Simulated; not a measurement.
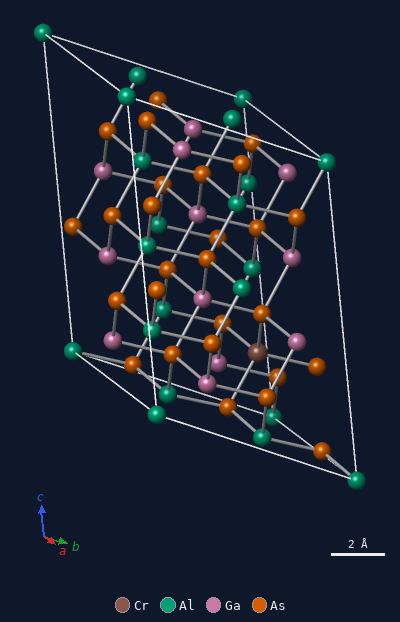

*The input geometry (ball-and-stick view of the cell of the calculation, seen slightly off an axis). An atom can appear more than once, as a periodic image.*

# Geometry relaxation, with input and output: Al₁₁CrGa₁₂As₂₄ (part 1 of 4)

System: Al₁₁CrGa₁₂As₂₄ (defect cell, 48 atoms in the cell).
Method: DFT PBE, scalar-relativistic, plane waves, PAW, spin-polarised.

The structure derives from a Materials Project entry. It belongs to a series of runs on one base structure; here: Cr on a Al site (a), charge +0, atoms relaxed at the host's cell, started again with a moment of 1 μB.

## Input
```yaml
crystal:
  lattice:
    - [6.0857725796, -5.8560373951, 6.6239081436]
    - [6.0857725796, 5.8560373951, -6.6239081436]
    - [-6.0857725796, 8.1984523531, 6.6239081437]
  atoms:
    - { symbol: Cr, position: [0.4984844684, 0.7515467722, 0.2500312406], spin: 1.0 }
    - { symbol: Al, position: [0.8334234979, 0.0833948279, 0.2495856827] }
    - { symbol: Al, position: [0.3327191011, 0.832526102, 0.4988149734] }
    - { symbol: Al, position: [0.6662888715, 0.1660958724, 0.4988149734] }
    - { symbol: Al, position: [0.1665842459, 0.9168809326, 0.749895158] }
    - { symbol: Al, position: [0.499652714, 0.2497259357, 0.7493786496] }
    - { symbol: Al, position: [0.9995280377, -0.0003063529, 0.9992216848] }
    - { symbol: Al, position: [0.1661908548, 0.4161621848, 0.2495856827] }
    - { symbol: Al, position: [1.0000465847, 0.5002923538, 0.5003389385] }
    - { symbol: Al, position: [0.8330142254, 0.5833109121, 0.749895158] }
    - { symbol: Al, position: [0.3331671606, 0.3340474295, 0.9998864224] }
    - { symbol: Al, position: [0.6658389929, 0.6667192618, 0.9998864224] }
    - { symbol: Ga, position: [0.7495288644, 0.8744857843, 0.6240146488] }
    - { symbol: Ga, position: [0.0836538495, 0.2083224473, 0.6253453282] }
    - { symbol: Ga, position: [0.5837204315, 0.9583481892, 0.875125618] }
    - { symbol: Ga, position: [0.9167774288, 0.2914051864, 0.875125618] }
    - { symbol: Ga, position: [0.4176334724, 0.0423072184, 0.1255045925] }
    - { symbol: Ga, position: [0.7503366535, 0.3750538606, 0.125390514] }
    - { symbol: Ga, position: [0.2503950108, 0.1245938806, 0.3749888914] }
    - { symbol: Ga, position: [0.4170228808, 0.5416914787, 0.6253453282] }
    - { symbol: Ga, position: [0.2510608693, 0.6258284009, 0.8768892702] }
    - { symbol: Ga, position: [0.0831973741, 0.7078711201, 0.1255045925] }
    - { symbol: Ga, position: [0.5838157317, 0.459020122, 0.3754365049] }
    - { symbol: Ga, position: [0.916416383, 0.7916207733, 0.3754365049] }
    - { symbol: As, position: [0.187097404, 0.9684953998, 0.1555928038] }
    - { symbol: As, position: [0.5206169196, 0.3031084066, 0.1561529829] }
    - { symbol: As, position: [0.0205414188, 0.0523777428, 0.4060060622] }
    - { symbol: As, position: [0.3536283194, 0.3854646433, 0.4060060622] }
    - { symbol: As, position: [0.8535199415, 0.1354675936, 0.6556333414] }
    - { symbol: As, position: [0.1876861414, 0.4693229638, 0.6570091052] }
    - { symbol: As, position: [0.6869997605, 0.2189720328, 0.9059717933] }
    - { symbol: As, position: [0.8530445764, 0.6355360633, 0.1561529829] }
    - { symbol: As, position: [0.6836241003, 0.7187771825, 0.4024012827] }
    - { symbol: As, position: [0.5201657478, 0.8021133999, 0.6556333414] }
    - { symbol: As, position: [0.0202652182, 0.5521444455, 0.9061099573] }
    - { symbol: As, position: [0.3539655119, 0.8858447391, 0.9061099573] }
    - { symbol: As, position: [0.9379424315, 0.8431643288, 0.7811067603] }
    - { symbol: As, position: [0.2716781799, 0.1770990723, 0.7818147039] }
    - { symbol: As, position: [0.7716005074, 0.926900577, 0.0315865423] }
    - { symbol: As, position: [0.1046859653, 0.2599860349, 0.0315865423] }
    - { symbol: As, position: [0.6050883983, 0.0086498251, 0.2807347914] }
    - { symbol: As, position: [0.9382836618, 0.343929978, 0.2822136399] }
    - { symbol: As, position: [0.4382442745, 0.0930812694, 0.5313255438] }
    - { symbol: As, position: [0.6047156316, 0.510136524, 0.7818147039] }
    - { symbol: As, position: [0.4395391551, 0.5954215304, 0.0349606854] }
    - { symbol: As, position: [0.2720849662, 0.6756463931, 0.2807347914] }
    - { symbol: As, position: [0.7717014535, 0.4271565017, 0.5319571122] }
    - { symbol: As, position: [0.1048006105, 0.7602556587, 0.5319571122] }
  host:
    lattice:
      - [2.0285908599, 1.171207479, 6.6239081436]
      - [-2.0285908599, 1.171207479, 6.6239081436]
      - [0.0, -2.342414958, 6.6239081436]
    atoms:
      - { symbol: Al, position: [0.9997345872, 0.9997345872, 0.9997345872] }
      - { symbol: Ga, position: [0.5001661657, 0.5001661657, 0.5001661657] }
      - { symbol: As, position: [0.124638629, 0.124638629, 0.124638629] }
      - { symbol: As, position: [0.6254616181, 0.6254616181, 0.6254616181] }
basis:
  ecutwfc: 420
  xc_grid: 2
kpoints:
  mp_grid: { grid: [2, 2, 2], shift: [0.5, 0.5, 0.5] }
hamiltonian:
  xc: pbe
scf:
  occupations: { method: gaussian, width: 0.01 }
output:
  forces: true
  stress: false
  eigenvalues: true
  populations: true
  charged_corrections:
    defect_position: [0.49960188, 0.75006635, 0.24966823]
    epsilon: [[14.0948, 0.0, 0.0], [0.0, 14.0948, 0.0], [0.0, 0.0, 13.9159]]
  write_density: true
  write_potential: true
  elf: true
  volumetric_format: npy
magnetization:
  spin_polarized: true
relax:
  adjacent_minimum: "off"
  f_tol: 0.025
  max_steps: 45
```

Launched with:
```bash
dft run input.yaml --threads 4 --pin off --max-ram 10240MiB --backend cpu --events-out ev --progress --plain --runs-dir out
```

## The program's output
```
Engine: dft, x86_64-unknown-linux-gnu
Pseudopotentials: kind: paw
Pseudopotential: Cr, paw, valence charge 14, recommended cutoff 420 eV (normal), Cr.paw
Pseudopotential: Al, paw, valence charge 3, recommended cutoff 420 eV (normal), Al.paw
Pseudopotential: Ga, paw, valence charge 13, recommended cutoff 420 eV (normal), Ga.paw
Pseudopotential: As, paw, valence charge 15, recommended cutoff 420 eV (normal), As.paw
Functional definition: PBE
  parameter kappa = 0.804
  parameter beta = 0.06672455060314922
  exchange = pbe_x(kappa = kappa, mu = beta*pi^2/3)
  correlation = pbe_c(beta = beta)
Crystal: 48 atoms, lattice volume = 1133.118 Å³
Basis set: ecut = 420 eV, 22165 PW (Γ), exchange–correlation on 144×144×180 points (8 copies of the dense FFT grid, shifted against one another)
Bands: 339, of which v1, the nominal top of the filled ones, is band 282 counted from 1 (281 counted from 0)
Symmetry: 2 space group operations
Space group: Cm (ITA 8), of the structure as read, at distance tolerance 1.0e-4 Å
Magnetic group: BNS 8.32 (UNI 39), of the structure as read, at distance tolerance 1.0e-4 Å
k-points: 4 of 8 (time reversal used)
Non-local potential: Cr, projectors of the file, l = 0: 3, l = 1: 2, l = 2: 3, l = 3: 1
Non-local potential: Al, projectors of the file, l = 0: 2, l = 1: 2, l = 2: 1
Non-local potential: Ga, projectors of the file, l = 0: 2, l = 1: 2, l = 2: 3, l = 3: 1
Non-local potential: As, projectors of the file, l = 0: 2, l = 1: 2, l = 2: 3, l = 3: 1
PAW form: soft (Blöchl's): semilocal exchange-correlation on the pseudo side does not see the compensation charge
PAW one-centre angular grid: Cr, 590 points (default); XC on 64 Gauss nodes
PAW one-centre angular grid: Al, 110 points (default); XC on 64 Gauss nodes
PAW one-centre angular grid: Ga, 590 points (default); XC on 64 Gauss nodes
PAW one-centre angular grid: As, 590 points (default); XC on 64 Gauss nodes
Initial density: superposition of atomic densities (chi_scale 0.1, normalization cell)
Starting moments: Σ|m| = 1 μB on 1 of 48 sites
Initial wavefunctions: pseudopotential atomic-orbital guess
Functional: x = pbe(κ = 0.804, μ = 0.2195149727645171), c = pbe(β = 0.06672455060314922)
SCF iter   1: F=—  HF=-171255.243198 eV  |F-HF|=—  |Δ(HF+E_count)|=         —  Δρ=2.22e-2 (↑2.10e-2 ↓2.22e-2)  dr2=2.51e1  dr2_m=7.48e-2  M=1.306 μB ∫|m|=1.417 μB  β_m=0.30  ethr=3.10e-3  ⟨swp⟩=5.5  Hψ=9120  notcnv=0  defer=125
Mixer restart at iter 1: flushing history
preconditioner: auto → Resta (q_TF=auto, 2.428 Å⁻¹)  ε∞=3.8  [insulator: Δε(μ)=0.035 eV  Ē_g=11.780 eV  σ=0.010 eV  W_gap=0.52  n_scr=272 (ndim 8)  ℏωp=19.6 eV  f_vac=0.000  D(μ)=36.29/eV (n_scr^D=264)  ε∞_Penn≈3.8]
spin=Collinear: Resta preconditioning applied to the charge; magnetization (m = ρ↑ − ρ↓) channel mixes plain (no charge-response kernel on spin).
SCF iter   2: F=—  HF=-171252.585619 eV  |F-HF|=—  |Δ(HF+E_count)|=    2.66e0  Δρ=1.42e-2 (↑1.42e-2 ↓1.38e-2)  dr2=9.04e0  dr2_m=1.36e-1  M=1.457 μB ∫|m|=1.534 μB  β_m=0.45  ethr=3.10e-3  ⟨swp⟩=3.0  Hψ=5442  notcnv=0  defer=419
SCF iter   3: F=—  HF=-171251.189381 eV  |F-HF|=—  |Δ(HF+E_count)|=    1.40e0  Δρ=8.91e-3 (↑6.61e-3 ↓8.91e-3)  dr2=2.47e0  dr2_m=1.06e-1  M=1.793 μB ∫|m|=1.889 μB  β_m=0.51  ethr=1.61e-3  ⟨swp⟩=3.0  Hψ=5434  notcnv=0  defer=419
SCF iter   4: F=—  HF=-171251.032952 eV  |F-HF|=—  |Δ(HF+E_count)|=   1.56e-1  Δρ=5.13e-3 (↑5.13e-3 ↓3.55e-3)  dr2=1.75e-1  dr2_m=1.58e-1  M=2.251 μB ∫|m|=2.368 μB  β_m=0.75  ethr=4.39e-4  ⟨swp⟩=3.0  Hψ=5186  notcnv=0  defer=419
SCF iter   5: F=—  HF=-171251.996099 eV  |F-HF|=—  |Δ(HF+E_count)|=         —  Δρ=1.15e-2 (↑1.15e-2 ↓1.03e-2)  dr2=7.31e-2  dr2_m=1.21e0  M=3.000 μB ∫|m|=3.704 μB  β_m=1.00  ethr=3.11e-5  ⟨swp⟩=3.2  Hψ=5265  notcnv=0  defer=411  κ⁻¹=3.1e-3(r=3)
SCF iter   6: F=—  HF=-171251.733649 eV  |F-HF|=—  |Δ(HF+E_count)|=   2.62e-1  Δρ=1.67e-3 (↑1.67e-3 ↓8.67e-4)  dr2=3.08e-2  dr2_m=9.41e-3  M=3.000 μB ∫|m|=3.912 μB  β_m=0.75  ethr=8.88e-6  ⟨swp⟩=4.0  Hψ=5221  notcnv=0  defer=410
SCF iter   7: F=—  HF=-171251.720531 eV  |F-HF|=—  |Δ(HF+E_count)|=         —  Δρ=6.19e-4 (↑6.19e-4 ↓6.11e-4)  dr2=6.75e-3  dr2_m=2.04e-3  M=3.000 μB ∫|m|=3.939 μB  β_m=0.75  ethr=5.48e-6  ⟨swp⟩=3.2  Hψ=5288  notcnv=0  defer=405
SCF iter   8: F=—  HF=-171251.717666 eV  |F-HF|=—  |Δ(HF+E_count)|=   2.86e-3  Δρ=2.76e-4 (↑2.76e-4 ↓2.62e-4)  dr2=1.48e-3  dr2_m=2.54e-4  M=3.000 μB ∫|m|=3.968 μB  β_m=0.64  ethr=1.20e-6  ⟨swp⟩=2.0  Hψ=4861  notcnv=0  defer=405
SCF iter   9: F=—  HF=-171251.715996 eV  |F-HF|=—  |Δ(HF+E_count)|=   1.67e-3  Δρ=8.16e-5 (↑7.99e-5 ↓8.16e-5)  dr2=1.49e-4  dr2_m=3.25e-5  M=3.000 μB ∫|m|=3.971 μB  β_m=0.76  ethr=2.63e-7  ⟨swp⟩=2.0  Hψ=4937  notcnv=0  defer=405
SCF iter  10: F=—  HF=-171251.716181 eV  |F-HF|=—  |Δ(HF+E_count)|=   1.85e-4  Δρ=4.33e-5 (↑4.33e-5 ↓3.70e-5)  dr2=2.97e-5  dr2_m=1.14e-5  M=3.000 μB ∫|m|=3.978 μB  β_m=0.75  ethr=2.65e-8  ⟨swp⟩=2.0  Hψ=4964  notcnv=0  defer=405
SCF iter  11: F=-171251.716222 eV  HF=-171251.716226 eV  |F-HF|=3.77e-6  |Δ(HF+E_count)|=   4.51e-5  Δρ=2.46e-5 (↑2.46e-5 ↓1.05e-5)  dr2=1.08e-5  dr2_m=2.09e-6  M=3.000 μB ∫|m|=3.981 μB  ethr=2.78e-9  ⟨swp⟩=14.1  Hψ=23979  notcnv=0
SCF 1 converged in 11 iterations: F = -171251.716222 eV  dr2 = 1.08e-5
  greatest PAW one-centre occupation: 1.000 electrons in one spin orbital (limit 2), on the Cr atom at site 0 (counted from 0), in its partial waves of l = 0
relax step   1: F+E_penalty+E_count = -171251.71622228 eV  Δ(F+E_penalty+E_count) = +0.000e0 eV  max|allowed force component| = 9.274e-3 eV/Å  Δτ_max = 0.0000 Å  (11 SCF iters, dr2 threshold 1.56e-5 eV, accepted)
Initial density: handed on by an earlier stage of this run
Starting moments: Σ|m| = 1 μB on 1 of 48 sites; this step starts from the density that it was given
Initial wavefunctions: those handed on with the density
iter 1 solved again at ethr=8.87e-10 eV; its pass at ethr=3.10e-3 eV (dr2=4.99e-6 eV) is discarded
SCF iter   1: F=—  HF=-171251.716226 eV  |F-HF|=—  |Δ(HF+E_count)|=         —  Δρ=2.05e-5 (↑2.05e-5 ↓1.53e-5)  dr2=4.99e-6  dr2_m=2.50e-6  M=3.000 μB ∫|m|=3.981 μB  β_m=0.65  ethr=8.87e-10  ⟨swp⟩=1.0  Hψ=6311  notcnv=0
preconditioner: auto → Resta (q_TF=auto, 2.428 Å⁻¹)  ε∞=3.6  [insulator: Δε(μ)=0.065 eV  Ē_g=12.064 eV  σ=0.010 eV  W_gap=1.00  n_scr=272 (ndim 8)  ℏωp=19.6 eV  f_vac=0.040  D(μ)=0.00/eV (n_scr^D=0)  ε∞_Penn≈3.6]
spin=Collinear: Resta preconditioning applied to the charge; magnetization (m = ρ↑ − ρ↓) channel mixes plain (no charge-response kernel on spin).
SCF iter   2: F=—  HF=-171251.716229 eV  |F-HF|=—  |Δ(HF+E_count)|=   2.97e-6  Δρ=7.85e-6 (↑7.19e-6 ↓7.85e-6)  dr2=1.76e-6  dr2_m=2.42e-7  M=3.000 μB ∫|m|=3.982 μB  β_m=0.48  ethr=8.87e-10  ⟨swp⟩=2.0  Hψ=4964  notcnv=0
SCF iter   3: F=—  HF=-171251.716230 eV  |F-HF|=—  |Δ(HF+E_count)|=   7.46e-7  Δρ=5.20e-6 (↑5.20e-6 ↓4.72e-6)  dr2=8.05e-7  dr2_m=1.42e-7  M=3.000 μB ∫|m|=3.982 μB  β_m=0.62  ethr=3.12e-10  ⟨swp⟩=2.0  Hψ=4944  notcnv=0
SCF iter   4: F=—  HF=-171251.716232 eV  |F-HF|=—  |Δ(HF+E_count)|=   1.52e-6  Δρ=1.24e-6 (↑1.24e-6 ↓1.02e-6)  dr2=7.50e-8  dr2_m=3.00e-9  M=3.000 μB ∫|m|=3.982 μB  β_m=0.76  ethr=1.43e-10  ⟨swp⟩=2.0  Hψ=4447  notcnv=0
SCF iter   5: F=-171251.716232 eV  HF=-171251.716232 eV  |F-HF|=2.88e-8  |Δ(HF+E_count)|=   1.37e-7  Δρ=1.03e-6 (↑1.03e-6 ↓4.08e-7)  dr2=3.91e-8  dr2_m=1.37e-9  M=3.000 μB ∫|m|=3.982 μB  ethr=1.33e-11  ⟨swp⟩=5.5  Hψ=16415  notcnv=0
SCF 2 converged in 5 iterations: F = -171251.716232 eV  dr2 = 3.91e-8
relax step   2: F+E_penalty+E_count = -171251.71623182 eV  Δ(F+E_penalty+E_count) = -9.535e-6 eV  max|allowed force component| = 9.105e-3 eV/Å  Δτ_max = 0.0000 Å  (5 SCF iters, accepted)
```

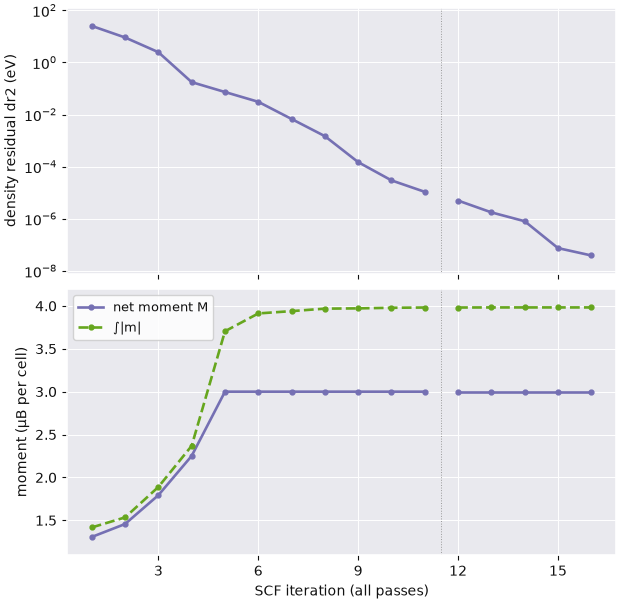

*Convergence of the self-consistent field: density residual dr2 and magnetic moment against the SCF iteration. The dotted lines part the SCF passes of the relaxation: geometry steps, rejected trials and re-solves on a re-selected basis.*

The passes take 11 and 5 iterations. The net moment goes from 1.3 to 3.0 μB per cell.

```
SCF converged after 5 iterations
Magnetization: 3.0000 μB (283.0000 up, 280.0000 down)
Absolute magnetization: 3.9707 μB (∫|ρ↑−ρ↓|, with the PAW one-centre terms)
Spin contamination: 0.3135 ħ² per cell (⟨S²⟩ above its minimum at these occupations)
Per-site moments (μB) at R_I (Å): [(2.791292927424553, 1.011797814113408), (0.00646294312220934, 1.0211924763854032), (0.0037359806430246156, 1.0237030430187481), (0.003735980643024401, 1.0237030430187475), (0.00022454719296289945, 1.0225871143592447), (-3.126782263202581e-5, 1.0232057000392356), (2.6698995725440513e-5, 1.0228188745419418), (0.0064629431222091764, 1.021192476385403), (0.00024282389871189007, 1.0224783990995954), (0.00022454719296299618, 1.0225871143592444), (0.006078200870997903, 1.0232794313400018), (0.006078200870998021, 1.0232794313400027), (0.005670491572643403, 1.026650294204778), (0.0005511035210668215, 1.0260029594759077), (1.864804171588338e-5, 1.026242856255954), (1.8648041715994793e-5, 1.0262428562559538), (0.005713428486988433, 1.026180557037701), (0.00024651489535759956, 1.0257869743068713), (-0.00010812156681089815, 1.0261934566016968), (0.0005511035210666421, 1.0260029594759077), (0.005858689413551275, 1.026006162702333), (0.005713428486988243, 1.0261805570377003), (0.007519707613523785, 1.0256124353350655), (0.007519707613523901, 1.0256124353350664), (-0.0019379352358746033, 1.0250149243916151), (-0.0028845982883617337, 1.023694666400987), (-0.002719397307397879, 1.0234233345155388), (-0.002719397307397416, 1.0234233345155392), (-0.0005680304915895321, 1.0237634442050487), (-0.006409861927365243, 1.0253999431624017), (-0.0005654434802458856, 1.0238035778876855), (-0.0028845982883613447, 1.023694666400986), (-0.05977358203819873, 1.011797814113408), (-0.0005680304915895919, 1.0237634442050476), (-0.0005560544214787901, 1.023631269645739), (-0.0005560544214784235, 1.0236312696457401), (-0.0037983335304156546, 1.0225871143592444), (-0.003106843931623333, 1.0231163636620837), (-0.0018516633485028448, 1.022818874541943), (-0.0018516633485027034, 1.0228188745419418), (-0.053234195938245354, 1.0121398139073976), (-0.009419681316650856, 1.023441407051661), (-0.001986077110085801, 1.0237030430187475), (-0.003106843931623476, 1.0231163636620837), (-0.05735319422520405, 1.0145811423177054), (-0.053234195938244924, 1.012139813907397), (-0.005903008891045594, 1.0224783990995954), (-0.005903008891045788, 1.0224783990995967)]
Free energy (F): -171251.716232 eV
Harris-Foulkes:  -171251.716232 eV  (|F-HF|=2.88e-8)
Internal energy: -171251.716232 eV  (E = F + TS)
E sigma→0 (E₀):  -171251.716232 eV
Entropy (-TS):   -0.000000 eV (-0.000 meV/atom)
Fermi energy:    7.362380 eV
--- Per-component energies (eV) ---
  E_band       = -7551.076094
  E_kinetic    = 4443.943697
  E_local      = -79452.119360  (includes V_loc(G=0)·N_el)
  E_nonlocal   = -10795.195149
  E_hartree    = 40500.136681
  E_xc         = -3294.535323
  E_vxc        = -3078.495654  (∫ρ·V_xc dr)
  E_paw        = -74261.345398  (= ΣΔE_a)
  E_vpaw       = 330.528523  (= ΣTr[D̂ρ^β])
  E_aug_tail   = -0.000886  (compensation charges beyond the density's cutoff)
  E_ewald      = -48392.600494
  E_smearing   = -0.000000  (= −TS)
  E_closure    = 0.000000  (closes the sum)
  Σ components = -171251.716232   (vs F -171251.716232, Δ=0.00e0)
```

The PBE relaxation behind this (48 atoms in its input) took 3.9 min on 4 threads of Intel Xeon 6975P-C (Granite Rapids), with a peak memory of 7.1 GiB. The machine was shared, and the program was a development build.
